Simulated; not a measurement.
# Monte Carlo simulation of the spins in GdZn

GdZn, cubic, space group Pm3̄m (No. 221), with a = 3.584 Å. Classical Heisenberg spins (512 of them), simulated by Monte Carlo with exchange couplings computed with PBEsol with a Hubbard term (U − J = 6.0 eV on Gd, a chosen value on which the result depends).

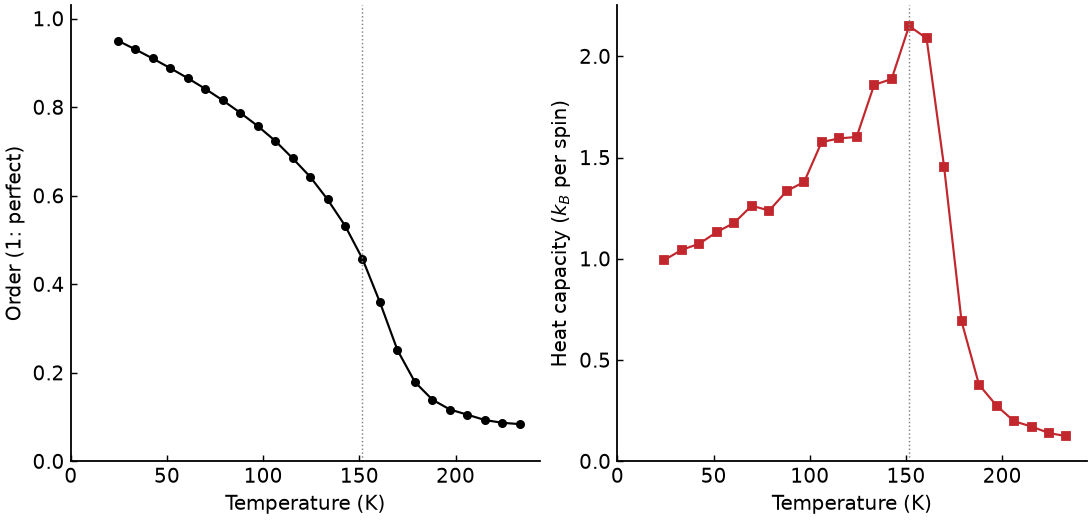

The heat capacity peaks near 152 K, where the ferromagnetic order breaks down. Mean-field theory with the same couplings puts the transition at 192 K, about 30 % higher, because it leaves out the fluctuations of neighbouring spins. Couplings and temperature belong to the order that was computed; the real material may order differently. Above the peak a little order remains because the simulated piece of crystal is finite, and the scatter of the points is statistical. Towards low temperature the heat capacity tends to one k_B per spin, not to zero: the spins are classical vectors.

Run time: 5.4 min on 4 threads of Arm Neoverse V1, shared host (SCF, exchange couplings and bands, from a saved state, PBEsol+U, spin-polarised, GdZn, 2 atoms, k-mesh 12×12×12, cutoff 420 eV). The earlier runs whose files it reads are not counted.
